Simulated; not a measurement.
# Relaxation around Bi on the C site in SiC

Bi on the C site in SiC, a crystal with space group P6₃mc: charge state −1, in a supercell of 108 atoms whose total spin moment was set to 2 μB. The atoms were relaxed with r²SCAN.

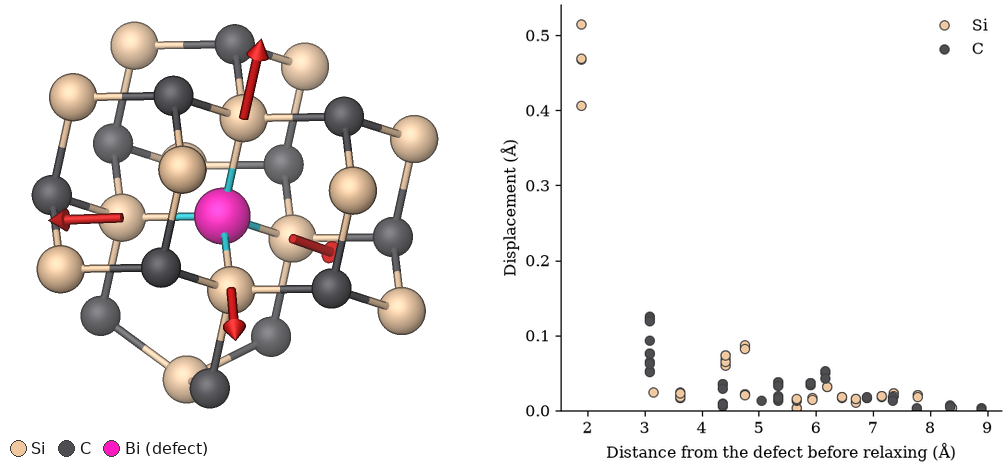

Left: the surroundings of the defect before relaxing, with arrows 3 times as long as the displacements. Right: how far each other atom moves.

The nearest neighbours of the Bi atom are four Si. Their distance from it grows from 1.89 to 2.35 Å on average. The largest displacement of another atom is 0.52 Å; beyond 4.6 Å, half the shortest distance between a defect and its periodic image, no atom moves by more than 0.09 Å.

Run time: 4.4 min on 8 threads of Arm Neoverse V2, shared host (relaxation of atoms, r2SCAN, spin-polarised, Si54BiC53, 108 atoms, charge -1, k-mesh 1×1×1, cutoff 500 eV).
